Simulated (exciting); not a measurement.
# The Mg K absorption edge of K₂MgF₄, electron and core hole interacting

K₂MgF₄ in the tetragonal space group I4/mmm, a = 3.954 Å and c = 13.120 Å. The absorbing Mg atom has six F at 1.98 to 2.00 Å as nearest neighbours. The Mg K edge comes from the Bethe–Salpeter equation on LDA bands in exciting, an all-electron program, with 45 empty bands on 3 × 3 × 3 k-points and a Lorentzian half width of 0.45 eV. The curves differ in how much of the interaction between the excited electron and the core hole they keep.

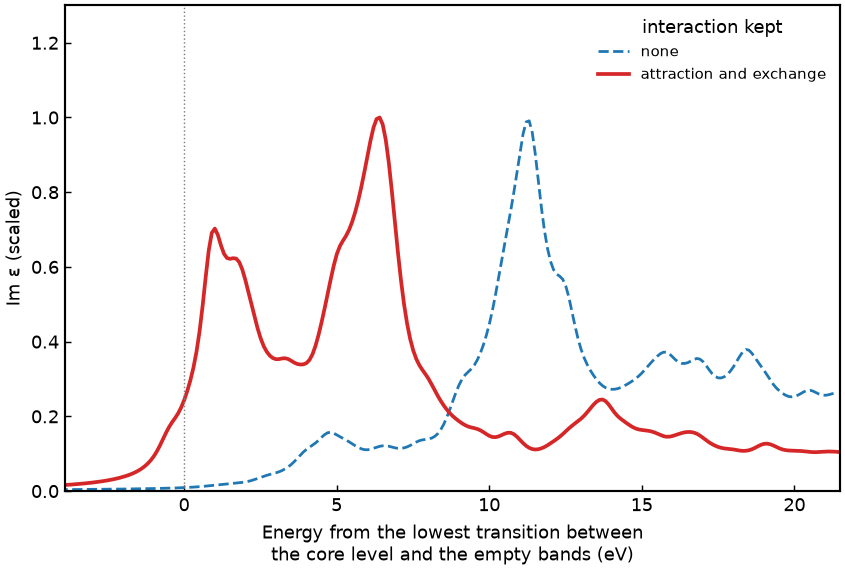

In the range drawn the curve without any interaction is highest at 11.3 eV, the one with the full interaction at 6.4 eV. Of the absorption drawn, the part below 3 eV rises from 2 to 27 %: the attraction between the electron and the hole moves weight down. The first bright line lies 0.6 eV below the plot's zero: there the electron is bound to the core hole, though the broadening merges the line with its neighbours. On 27 k-points such energies aren't converged. Leaving out the exchange part of the interaction changes the curve by at most 1 % of its height. Fine structure above the first lines is partly a ripple of the mesh. Absolute edge energies aren't given, since Kohn–Sham levels miss them by far. The structure is taken as given: this run doesn't tell whether it is the form that the compound takes at room conditions.

Unless a measurement is named, the values are calculated.

Measured cost of this study's runs, whether or not they are used above (exciting, LDA, LAPW, K2MgF4, 7 atoms), on shared hosts:

| run | k-mesh | empty bands | hardware | runs | wall time |
| --- | --- | --- | --- | --- | --- |
| SCF | 3×3×5 | – | 4 MPI ranks of Intel Xeon at 2.50GHz (Skylake/Cascade Lake) | 2 | 3.7 min each |
| core-level BSE | 3×3×3 | 45 | 4 MPI ranks of Intel Xeon at 2.50GHz (Skylake/Cascade Lake) | 1 | 48 min |
| independent-particle core spectrum, from stored matrix elements | 3×3×3 | 45 | 4 threads of Intel Xeon at 2.50GHz (Skylake/Cascade Lake) | 1 | 3 s |
| core-level BSE without exchange, from stored matrix elements | 3×3×3 | 45 | 4 threads of Intel Xeon at 2.50GHz (Skylake/Cascade Lake) | 1 | 28 s |

Each time is that of one step. Some steps read the files of earlier runs, which need not all be listed here.
